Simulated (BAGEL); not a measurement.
# HF (hydrogen fluoride): HF/6-31G(d) (density fitting with qzvpp-jkfit, spherical functions)

Aim: the energy change on altering one bond length of HF (hydrogen fluoride) at HF/6-31G* (density fitting with qzvpp-jkfit, spherical functions), from 2 runs. 

The results are computed with BAGEL 1.2.2.

1 further run of the same task is left out (set aside as unsound or not needed). Runs told in other sessions of the task aren't counted.

**Experimental background.**

From NIST CCCBDB, for the gas: dipole moment 1.82 D.

The results are compared with them further down.

## Step 1: The molecule

HF: 2 atoms, total charge 0, spin state singlet. As SMILES, `F`. Geometry: relaxed at PBE0-D4/def2-TZVP.

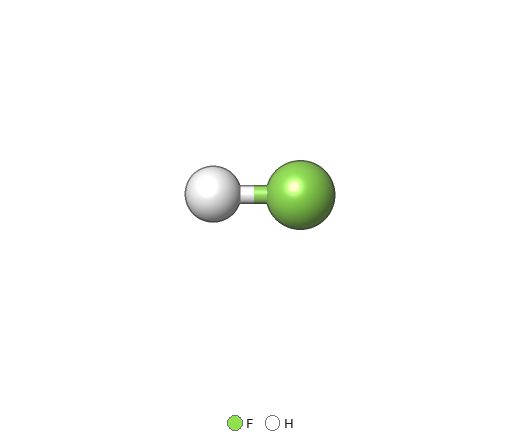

Viewed from a chosen angle; fluorine green, hydrogen white.

## Step 2: A single-point energy at HF/6-31G(d) (density fitting with qzvpp-jkfit, spherical functions)

Contents of input.json:

```json
{ "bagel": [

{
  "title": "molecule",
  "basis": "6-31gs.json",
  "df_basis": "qzvpp-jkfit",
  "angstrom": "true",
  "geometry": [
    { "atom": "F", "xyz": [      -0.390000,       0.144600,      -0.196400 ] },
    { "atom": "H", "xyz": [       0.390000,      -0.144600,       0.196400 ] }
  ]
},

{
  "title": "hf"
},

{
  "title": "print",
  "file": "orbitals.molden",
  "orbitals": "true"
}

]}
```

The basis set 6-31G* is read from a file made from the Basis Set Exchange's data (not shown).

Run with:

```sh
$ BAGEL_NUM_THREADS=1 BAGEL input.json > input.out
```

Log:

```text
* using 1 threads per process

  ===============================================================
  ===============================================================

  *** Geometry ***

  { "atom" : "F", "xyz" : [     -0.736993,      0.273254,     -0.371142 ] },
  { "atom" : "H", "xyz" : [      0.736993,     -0.273254,      0.371142 ] },

  Number of auxiliary basis functions:       95

  Since a DF basis is specified, we compute 2- and 3-index integrals:
    o Being stored without compression. Storage requirement is 0.000 GB

  Number of basis functions:       16
  Number of electrons      :       10

    * METHOD: MOLECULE                             0.01

  *** RHF ***

  === Nuclear Repulsion ===
     5.1769523111

      * DIIS with orbital gradients will be used.

  === RHF iteration (6-31gs.json) ===
      0        -99.91228595          0.06898121           0.00
      1        -99.97606647          0.03396700           0.00
      2       -100.00039598          0.00361901           0.00
      3       -100.00067912          0.00056575           0.00
      4       -100.00069102          0.00009554           0.00
      5       -100.00069149          0.00000948           0.00
      6       -100.00069149          0.00000108           0.00
      7       -100.00069149          0.00000006           0.00
      8       -100.00069149          0.00000001           0.00
      9       -100.00069149          0.00000000           0.00
    * SCF iteration converged.

    * Permanent dipole moment:
           (   -0.663672,     0.246069,    -0.334218) a.u.

    * METHOD: HF                                   0.03

    * METHOD: PRINT                                0.00

  ===============================================================
```

It took 0.16 s on 1 thread of Arm Neoverse V1, shared host.

## Step 3: The distorted shape at the same level

Contents of input.json:

```json
{ "bagel" : [

{
  "title" : "molecule",
  "basis" : "6-31gs.json",
  "df_basis" : "qzvpp-jkfit",
  "angstrom" : "true",
  "geometry" : [
    { "atom" : "F", "xyz" : [      -0.507038,       0.187994,      -0.255339 ] },
    { "atom" : "H", "xyz" : [       0.390000,      -0.144600,       0.196400 ] }
  ]
},

{
  "title" : "hf"
},

{
  "title" : "print",
  "file" : "orbitals.molden",
  "orbitals" : "true"
}

]}
```

The basis set 6-31G* is read from a file made from the Basis Set Exchange's data (not shown).

Run with:

```sh
$ BAGEL_NUM_THREADS=1 BAGEL input.json > input.out
```

Log:

```text
* using 1 threads per process

  ===============================================================
  ===============================================================

  *** Geometry ***

  { "atom" : "F", "xyz" : [     -0.958163,      0.355257,     -0.482521 ] },
  { "atom" : "H", "xyz" : [      0.736993,     -0.273254,      0.371142 ] },

  Number of auxiliary basis functions:       95

  Since a DF basis is specified, we compute 2- and 3-index integrals:
    o Being stored without compression. Storage requirement is 0.000 GB

  Number of basis functions:       16
  Number of electrons      :       10

    * METHOD: MOLECULE                             0.01

  *** RHF ***

  === Nuclear Repulsion ===
     4.5015073297

      * DIIS with orbital gradients will be used.

  === RHF iteration (6-31gs.json) ===
      0        -99.87779538          0.07252030           0.00
      1        -99.94847271          0.03912566           0.00
      2        -99.98138972          0.00448981           0.00
      3        -99.98194327          0.00072452           0.00
      4        -99.98196778          0.00012685           0.00
      5        -99.98196866          0.00001228           0.00
      6        -99.98196867          0.00000128           0.00
      7        -99.98196867          0.00000011           0.00
      8        -99.98196867          0.00000003           0.00
      9        -99.98196867          0.00000001           0.00
     10        -99.98196867          0.00000000           0.00
    * SCF iteration converged.

    * Permanent dipole moment:
           (   -0.742617,     0.275340,    -0.373974) a.u.

    * METHOD: HF                                   0.03

    * METHOD: PRINT                                0.00

  ===============================================================
```

Wall time 0.18 s (1 thread of Arm Neoverse V1, shared host).

## Step 4: Outcome

Level: HF/6-31G* (density fitting with qzvpp-jkfit, spherical functions).

```
                                                         quantity          value
                                        first shape: total energy  -100.00069 Eh
                                       first shape: dipole moment         1.99 D
                                         first shape: HOMO energy      -17.09 eV
                                         first shape: LUMO energy        5.97 eV
                                       first shape: HOMO–LUMO gap       23.07 eV
                                    distorted shape: total energy   -99.98197 Eh
                                   distorted shape: dipole moment         2.23 D
                                     distorted shape: HOMO energy      -16.76 eV
                                     distorted shape: LUMO energy        4.76 eV
                                   distorted shape: HOMO–LUMO gap       21.52 eV
energy change with the F1–H2 bond stretched from 0.920 to 1.058 Å       0.509 eV
```

With the F1–H2 bond stretched from 0.920 to 1.058 Å the energy rises by 0.51 eV (11.7 kcal/mol). The first shape isn't relaxed at this level, so the change isn't measured from a minimum. Experiment gives 1.82 D for the dipole moment (NIST CCCBDB), so the computed value is 0.17 D (9 %) too high.
